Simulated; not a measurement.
# Te_C (+1) in a 108-atom cell of SiC (P6_3mc), part 2 of 3

Wanted: the geometry of Te_C at charge +1 in SiC (P6_3mc), and the states that it brings. We take a cell of 108 host atoms with 1 C taken out and 1 Te put in.

Plane-wave PAW DFT, r2SCAN and PBEsol; relaxation and single points of a defect supercell at fixed charge in a uniform background.

So far: The structure; Relaxing the atoms, r2SCAN.

### 2. Relaxing the atoms, r2SCAN (continued)

Level of this step: plane-wave PAW DFT, r2SCAN; relaxation of all atoms of a defect supercell at fixed charge in a uniform background; PAW set soft_1.

Relaxation path:

```
step  energy less that of the first step (eV)  largest force component (eV/Å)
   1                                   0.0000                         31.5820
   2                                 -13.3031                         12.5149
   3                                 -20.6443                          2.8625
   4                                 -21.5548                          0.8897
   5                                 -21.5792                          0.5253
   6                                 -21.6507                          0.1196
   7                                 -21.6530                          0.0650
   8                                 -21.6534                          0.0438
   9                                 -21.6552                          0.1504
  10                                 -21.6607                          0.2615
  11                                 -21.6706                          0.3318
  12                                 -21.2401                          1.6859
  13                                 -21.6835                          0.1497
  14                                 -21.6877                          0.0664
  15                                 -21.6883                          0.0068
  16                                 -21.6883                          0.0068
```

Relaxation step 12 was tried and not accepted.

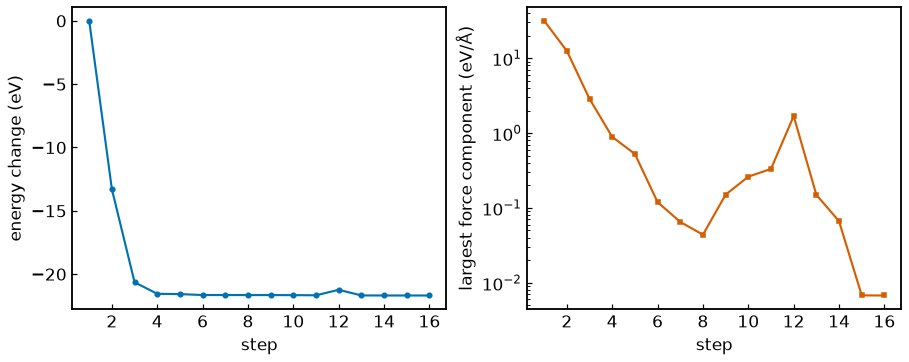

Energy and largest force along the relaxation.

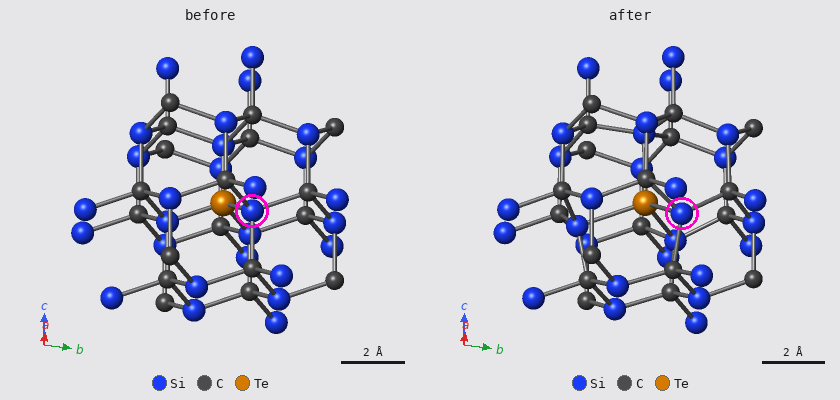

Before and after: the atoms that start within 5 Å of the centre. Si98, which moves most, is ringed if it is among them.

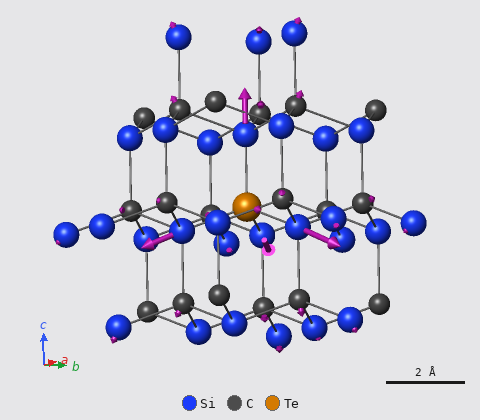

Displacements in the relaxation from the typed sites near the centre, exaggerated, the mean shift taken out; the longest in the cell stands for 0.59 Å.

The atoms that moved most (Å, from the sites as typed, ahead of the random displacement, the mean shift of all atoms taken out):

```
 atom      dx      dy      dz  length
 Si98   0.469   0.285  -0.223   0.593
Si101  -0.009   0.002   0.433   0.433
 Si50  -0.024  -0.389  -0.158   0.420
 Si62  -0.334   0.184  -0.156   0.412
 C106   0.011   0.014  -0.103   0.104
 C107   0.034   0.026   0.089   0.098
  C71  -0.044   0.023   0.081   0.095
  C59  -0.009  -0.044   0.081   0.092
```

The largest force component ends at 0.0068 eV/Å, within the tolerance of 0.02 eV/Å. The energy fell by 21.69 eV, counted from the randomly displaced start.

Neighbours of Te104 at the end:

```
 atom  distance (Å)
 Si62         2.329
 Si50         2.339
Si101         2.349
 Si98         2.391
  C32         3.051
   C8         3.060
 C106         3.109
  C92         3.117
  C80         3.135
 C107         3.154
  C58         3.173
  C70         3.175
```

### 3. Levels and charges at this geometry

The relaxed structure is kept and the sampling changed to a 2×2×2 shifted mesh. This run also reports how far each state near the gap is spread, and the spin density at the nuclei.

The sampling is now a 2×2×2 shifted mesh.

qp1_M1.point/input.yaml reads:

```yaml
crystal:
  checkpoint: "../qp1_M1.relax.run"
  host: checkpoint
total_charge: 1
basis:
  ecutwfc: 500
  xc_grid: 2
hamiltonian:
  xc: r2scan
  pseudopotentials: { kind: paw, paw: { folder: soft_1 } }
kpoints:
  mp_grid: { grid: [2, 2, 2], shift: [0.5, 0.5, 0.5] }
magnetization:
  spin_polarized: true
  initial_magnetization: 1
  spin_locking: { lock_magnetization: hard }
scf:
  occupations: { method: fermi_dirac, width: 0.01 }
  max_iter: 80
output:
  forces: true
  eigenvalues: true
  charged_corrections:
    epsilon: [7.09, 7.09, 7.35]
    static_epsilon: [10.43, 10.43, 10.95]
    defect_position: [0.666667, 0.666667, 0.374367]
  eigenstates: { localisation: true }
  populations: true
  efg: {}
  band_densities: [{ bands: [v1, v1] }, { bands: [c1, c1] }]
  write_density: true
  write_potential: true
  volumetric_format: npy
checkpoint:
  read: "../qp1_M1.relax.run"
  write: "../qp1_M1.point.run"
  compress: false
  write_wavefunctions: false
  write_every: 100000
```

On the command line:

```sh
$ dft run input.yaml --threads 4 --pin off --max-ram 15073MiB --backend cpu --events-out ev --progress --plain --runs-dir out
```

Numbers of over 12 decimals in the logs are rounded to 6 here.

Log:

```text
[...]
crystal.checkpoint: the structure is that of <dir>, a `relax` run, at its step 16: its result, under r2scan at a charge of 1 e; 108 atoms read, 0 with a starting moment; crystal.structure_sha256 for this input is
Te: output.efg is read without spin–orbit coupling, which moves field gradients at and beside such atoms by some per cent and up to a factor of two; PAW files take it under magnetization.noncollinear and magnetization.spin_orbit
[...]
Crystal: 108 atoms, lattice volume = 1116.095 Å³
Basis set: ecut = 500 eV, 28399 PW (Γ), exchange–correlation on 144×144×240 points (8 copies of the dense FFT grid, shifted against one another)
Bands: 330, of which v1, the nominal top of the filled ones, is band 222 counted from 1 (221 counted from 0)
Symmetry: 1 space group operations
[...]
k-points: 4 of 8 (time reversal used)
[...]
Stability of the state it starts from, as read at its close in the collinear treatment: not read, because the mixer in use, unlike msr1, does not test its closes by its own steps (another_mixer); its run was given moments
Starting moments: Σ|m| = 1 μB on 108 of 108 sites; this step starts from the density that it was given
[...]
SCF iter  11: F=-54878.249017 eV  HF=-54878.249017 eV  |F-HF|=3.09e-9  |Δ(HF+E_count)|=   4.64e-9  Δρ=5.21e-7 (↑5.21e-7 ↓5.12e-7)  dr2=8.34e-9  dr2_τ=3.31e-11  dr2_m=7.61e-11  M=1.000 μB ∫|m|=1.116 μB  ethr=4.02e-12  ⟨swp⟩=7.5  Hψ=12768  notcnv=0
SCF 1 converged in 11 iterations: F = -54878.249017 eV  dr2 = 8.34e-9
[...]
this state was not tested for a lower state beside it, because the mixer in use, unlike msr1, does not test its closes by its own steps (another_mixer; see scf.mixing.algorithm and scf.lower_state_search)
SCF converged after 11 iterations
Magnetization: 1.0000 μB (222.0000 up, 221.0000 down)
Absolute magnetization: 1.1196 μB (∫|ρ↑−ρ↓|, with the PAW one-centre terms)
[...]
Per-site moments (μB) at R_I (Å): [(0.000121902, 0.774635), (0.00847314, 0.770381), (6.001622277904605e-5, 0.774678), [... 105 left out ...]
Free energy (F): -54878.249017 eV
[...]
Internal energy: -54878.249017 eV  (E = F + TS)
E sigma→0 (E₀):  -54878.249017 eV
Fermi energy:    11.865094 (↑ 11.929027, ↓ 10.945553) eV
[...]
--- Forces (eV/Å), atoms counted from 1 ---
  atom   1  Si     0.04678489    -0.02870648     0.03260409
  atom   2  Si    -0.21119269    -0.05019701     0.10370040
  [... 5 atoms left out ...]
  atom   8  C      0.14940409     0.00252057    -0.07095744
  [... 23 atoms left out ...]
  atom  32  C      0.03995663    -0.08365370    -0.08176964
  [... 17 atoms left out ...]
  atom  50  Si     0.00133552     0.28604882     0.11409448
  [... 5 atoms left out ...]
  atom  56  C      0.20990293    -0.09603146    -0.13069750
  [... 5 atoms left out ...]
  atom  62  Si    -0.02516927     0.02968731     0.06424786
  [... 17 atoms left out ...]
  atom  80  C      0.00614043    -0.08710737    -0.05268055
  [... 11 atoms left out ...]
  atom  92  C      0.06567336    -0.05692922    -0.06247306
  [... 5 atoms left out ...]
  atom  98  Si     0.01792302    -0.00349766    -0.00797580
  [... 2 atoms left out ...]
  atom 101  Si     0.05769145    -0.04312816     0.00220192
  [... 2 atoms left out ...]
  atom 104  Te    -0.04219303    -0.14511458    -0.03734348
  [... 4 atoms left out ...]
  max |Σ_I F_I| component: 2.49e-2 eV/Å
--- PAW observables at the nuclei: V_zz in 10²¹ V/m², potentials from the cell's mean, atoms counted from 1 ---
  [... 14 lines on atoms farther from the defect left out ...]
  atom   8  C  V_zz =    -1.066634   η = 0.6929   by run symmetry: allowed
            electrostatic potential = -418.901905 V   contact ρ = 865.625253 e/Å³   contact ρ_s (e/Å³): all electrons +0.234516, valence +0.246199
  [... 46 lines on atoms farther from the defect left out ...]
  atom  32  C  V_zz =    -0.988217   η = 0.6890   by run symmetry: allowed
[...]
atom  50  Si V_zz =    +5.799030   η = 0.0982   by run symmetry: allowed
[...]
atom  56  C  V_zz =    -0.971014   η = 0.7845   by run symmetry: allowed
[...]
atom  62  Si V_zz =    +5.501159   η = 0.0935   by run symmetry: allowed
[...]
atom  80  C  V_zz =    -0.937644   η = 0.8532   by run symmetry: allowed
[...]
atom  92  C  V_zz =    -0.992171   η = 0.8189   by run symmetry: allowed
[...]
atom  98  Si V_zz =    +3.435928   η = 0.2107   by run symmetry: allowed
[...]
atom 101  Si V_zz =    +6.061332   η = 0.0209   by run symmetry: allowed
[...]
atom 104  Te V_zz =   -10.467856   η = 0.7863   by run symmetry: allowed
[...]
F Makov-Payne    = n/a  (the rows are of the electrons' constant alone; dft place-levels tells what screens the charge)
[...]
--- Band table (eV; the first three rows and the last of 8) ---
[...]
[... further k-points left out ...]
--- Löwdin populations: 108 sites ---
  site symbol       q [e]    m [muB]
     0     Si      2.9231     0.0003
     1     Si      2.9573     0.0411
  [... 5 atoms left out ...]
     7      C      4.9908     0.0365
  [... 23 atoms left out ...]
    31      C      4.9911     0.0378
  [... 17 atoms left out ...]
    49     Si      3.1170     0.0136
  [... 5 atoms left out ...]
    55      C      4.9856     0.0177
  [... 5 atoms left out ...]
    61     Si      3.1228     0.0112
  [... 17 atoms left out ...]
    79      C      4.9804     0.0011
  [... 11 atoms left out ...]
    91      C      4.9805     0.0013
  [... 5 atoms left out ...]
    97     Si      3.1799     0.2305
  [... 2 atoms left out ...]
   100     Si      3.1235     0.0014
  [... 2 atoms left out ...]
   103     Te     15.4148     0.0424
  [... 4 atoms left out ...]
  spilling = 0.010378 (of n_electrons = 443.000000)
--- Band densities, each state counted as filled ---
  window                                       electrons  max residual (eV)  cut levels
  bands: [v1, v1]                    1.000000 + 1.000000             2.8e-4           0
  bands: [c1, c1]                    1.000000 + 1.000000             2.1e-4           0
```

Run time: 9.3 min. Hardware: 4 threads of Arm Neoverse V1, shared host; peak memory 9.2 GiB.

Under r2SCAN at a 2×2×2 shifted mesh the largest force component on this structure is 0.29 eV/Å, so it isn't at rest in these settings.

States next to the filling edge at the first k-point, on the run's own zero (eigenstates.tsv). The participation number counts the atoms that a state is spread over, of 108; bands count from 0.

```
spin  band  energy (eV)  occupation  participation  largest share on  share
down   215        8.989        1.00           73.7             Te104   0.03
down   216        9.149        1.00           65.5               C19   0.04
down   217        9.230        1.00           70.1               C43   0.04
down   218        9.279        1.00           64.9              C103   0.04
down   219        9.391        1.00           44.1             Te104   0.08
down   220        9.482        1.00           73.0             Te104   0.04
down   221       12.245        0.00           63.0              Si98   0.05
down   222       12.464        0.00           97.5             Si101   0.02
down   223       12.540        0.00           61.4             Si101   0.07
down   224       12.769        0.00           94.6              Si62   0.02
down   225       12.905        0.00           84.9              Si50   0.03
  up   216        9.140        1.00           65.4               C19   0.04
  up   217        9.220        1.00           69.9               C43   0.04
  up   218        9.270        1.00           65.3              C103   0.04
  up   219        9.373        1.00           48.6             Te104   0.07
  up   220        9.469        1.00           75.3             Te104   0.03
  up   221       11.636        1.00           20.7              Si98   0.17
  up   222       12.403        0.00           88.1              Si62   0.03
  up   223       12.504        0.00           71.4             Si101   0.05
  up   224       12.696        0.00           85.6              Si50   0.03
  up   225       12.794        0.00           84.8              Si50   0.04
  up   226       13.172        0.00           88.5              Si98   0.03
```

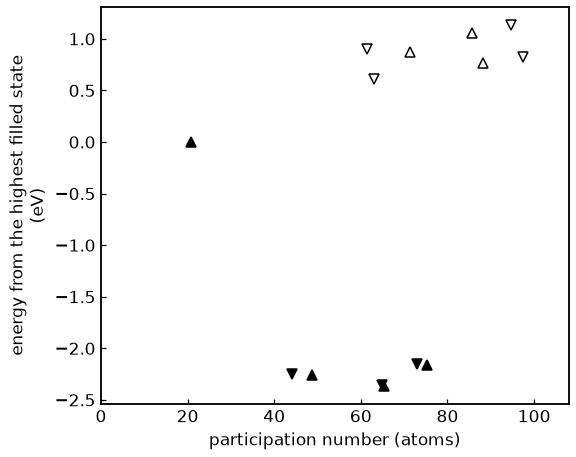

States next to the filling edge at the first k-point: energy against spread. Filled marks are occupied, open marks empty; triangles up and down are the spins.

Under r2SCAN at the first k-point of a 2×2×2 shifted mesh, the highest filled state is spin up, spread over 21 of 108 atoms, and the lowest empty one, 0.61 eV above it, is spin down, spread over 63 of 108 atoms.

Valence electrons by atom (Löwdin), nearest atoms first, with the excess over far atoms of the same element, which can also hold differences between inequivalent host sites (the log counts sites from 0):

```
 atom  distance from the centre (Å)  electrons  excess
Te104                          0.08     15.415       -
 Si62                          2.30      3.123   0.191
 Si50                          2.30      3.117   0.185
Si101                          2.33      3.124   0.191
 Si98                          2.47      3.180   0.248
  C92                          3.11      4.981   0.003
  C32                          3.12      4.991   0.014
   C8                          3.13      4.991   0.013
```

The largest moments in the atoms' spheres: Si98 0.05, C32 0.02, C8 0.02, C106 0.02, C44 0.01, Te104 0.01 μB.

Contact couplings A = (2/3) μ0 ge μB gN μN ρs / (2S h), for each element's most abundant magnetic isotope:

```
 atom  isotope  distance from the centre (Å)  contact spin density (e/Å³)  A (MHz)
Te104    125Te                          0.08                         2.47   -520.2
 Si98     29Si                          2.47                        0.708    -93.3
 C106      13C                          3.17                        0.297     49.5
  C32      13C                          3.12                        0.263     43.8
   C8      13C                          3.13                        0.235     39.1
  C36      13C                          6.19                        0.158     26.3
  C94      13C                          4.35                        0.142     23.7
  C82      13C                          4.36                        0.137     22.9
  C10      13C                          5.34                        0.130     21.7
  C34      13C                          5.34                        0.115     19.1
```

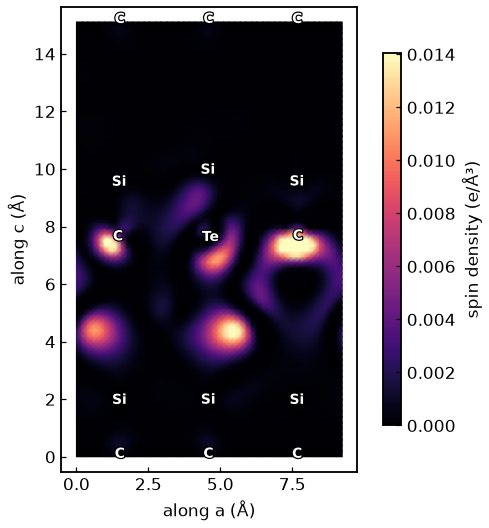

Spin density in the ac plane at fractional y = 0.667, through the centre, with atoms of Si and C and Te within 0.45 Å of it.

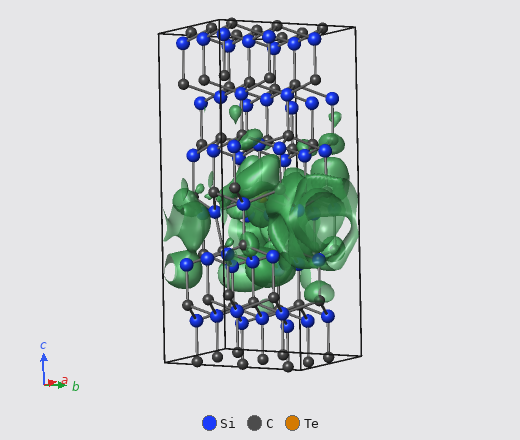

Surface of spin density = 0.0025 e/Å³, which holds about 70 % of the integral of its size.

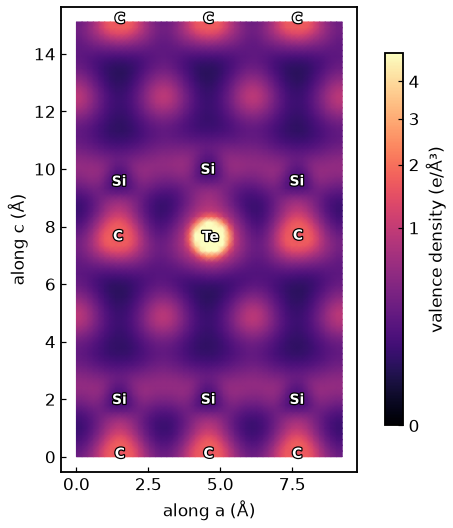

Valence density in the ac plane at fractional y = 0.667, through the centre, with atoms of Si and C and Te within 0.45 Å of it. It is the smooth field of the valence electrons, not physical close to the nuclei. The colour scale is stretched toward low values.

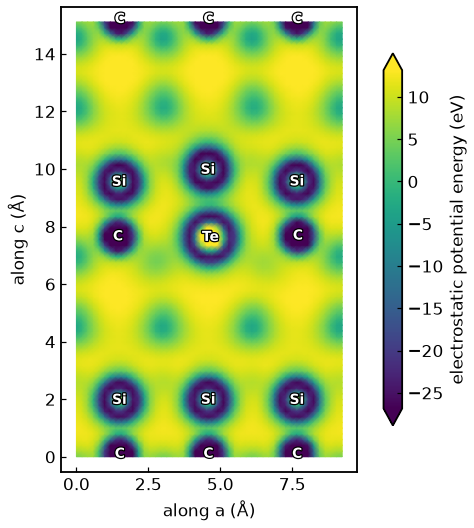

Electrostatic potential energy in the ac plane at fractional y = 0.667, through the centre, with atoms of Si and C and Te within 0.45 Å of it. With pseudopotentials it is smooth inside the atoms' cores, unlike the true potential.

### 4. Single point on the relaxed structure, PBEsol

PBEsol on the same structure is run to see how far the result rests on the functional, though not on the errors that semilocal functionals share.

qp1_M1.pbesol/input.yaml reads:

```yaml
crystal:
  checkpoint: "../qp1_M1.relax.run"
  host: checkpoint
total_charge: 1
basis:
  ecutwfc: 420
  xc_grid: 2
hamiltonian:
  xc: pbesol
  pseudopotentials: { kind: paw, paw: { folder: soft_1 }, xc_functional: pbe }
kpoints:
  mp_grid: { grid: [2, 2, 2], shift: [0.5, 0.5, 0.5] }
magnetization:
  spin_polarized: true
  initial_magnetization: 1
  spin_locking: { lock_magnetization: hard }
scf:
  occupations: { method: fermi_dirac, width: 0.01 }
  max_iter: 80
output:
  forces: true
  eigenvalues: true
  charged_corrections:
    epsilon: [7.09, 7.09, 7.35]
    static_epsilon: [10.43, 10.43, 10.95]
    defect_position: [0.666667, 0.666667, 0.374367]
checkpoint:
  write: "../qp1_M1.pbesol.run"
  compress: false
  write_wavefunctions: false
  write_every: 100000
```

Log:

```text
[...]
Crystal: 108 atoms, lattice volume = 1116.095 Å³
Basis set: ecut = 420 eV, 21747 PW (Γ), exchange–correlation on 128×128×216 points (8 copies of the dense FFT grid, shifted against one another)
Bands: 330, of which v1, the nominal top of the filled ones, is band 222 counted from 1 (221 counted from 0)
Symmetry: 1 space group operations
[...]
k-points: 4 of 8 (time reversal used)
[...]
Starting moments: Σ|m| = 1 μB on 108 of 108 sites
[...]
SCF iter   1: F=—  HF=-53665.194427 eV  |F-HF|=—  |Δ(HF+E_count)|=         —  Δρ=7.37e-2 (↑7.34e-2 ↓7.37e-2)  dr2=3.00e2  dr2_m=4.43e-2  M=1.000 μB ∫|m|=1.003 μB  β_m=0.30  ethr=3.10e-3  ⟨swp⟩=6.0  Hψ=12092  notcnv=0  defer=624
[...]
[... 5 atoms left out ...]
  atom   8  C      0.23074744    -0.06482197    -0.12023519
  [... 23 atoms left out ...]
  atom  32  C      0.01211531     0.01720017    -0.13145805
  [... 17 atoms left out ...]
  atom  50  Si     0.00324895    -0.05325873    -0.04838079
  [... 5 atoms left out ...]
  atom  56  C      0.11840849    -0.07210696    -0.04441405
  [... 5 atoms left out ...]
  atom  62  Si    -0.28092930     0.18936110    -0.08585239
  [... 17 atoms left out ...]
  atom  80  C      0.12180645    -0.06883407     0.05587106
  [... 11 atoms left out ...]
  atom  92  C      0.13898767     0.04468665     0.05003822
  [... 5 atoms left out ...]
  atom  98  Si    -0.28546822    -0.17768489     0.05740488
  [... 2 atoms left out ...]
  atom 101  Si     0.04822184    -0.04795317     0.26608390
  [... 2 atoms left out ...]
  atom 104  Te     0.09674922    -0.07876761    -0.07401945
  [... 4 atoms left out ...]
  max |Σ_I F_I| component: 1.90e-5 eV/Å
[...]
--- Band table (eV; the first three rows and the last of 8) ---
[...]
[... further k-points left out ...]
[key lines of the parts left out:]
SCF converged after 10 iterations
Magnetization: 1.0000 μB (222.0000 up, 221.0000 down)
Free energy (F): -53569.300354 eV
Fermi energy:    11.562980 (↑ 11.656790, ↓ 10.716762) eV
```

It took 5 min on 4 threads; peak memory 7 GiB; 19 min of CPU time.

Under PBEsol at a 2×2×2 shifted mesh the largest force component on this structure is 0.36 eV/Å, so it isn't at rest in these settings. Filled and empty levels lie 0.09 eV apart.

The atoms' spheres hold 0.27 of the 1 μB, none over 0.04 μB.

(Continued in part 3 of 3.)

[Logs are printed without paths, hosts, clocks, repeated set-up lines and the standing remarks that a program may print on its own settings, such as how far it seeks lower states.]

[Hosts, paths, dates, database ids (printed as entryN), source tags and the programs' standing remarks are cut or masked in the printed files.]

[A defect's name tells the site on which it was built; relaxed atoms can leave that site.]

[For some hosts the program warned that the k-mesh of the response run may be too coarse for force constants and the static dielectric constant; such warnings are not shown here.]
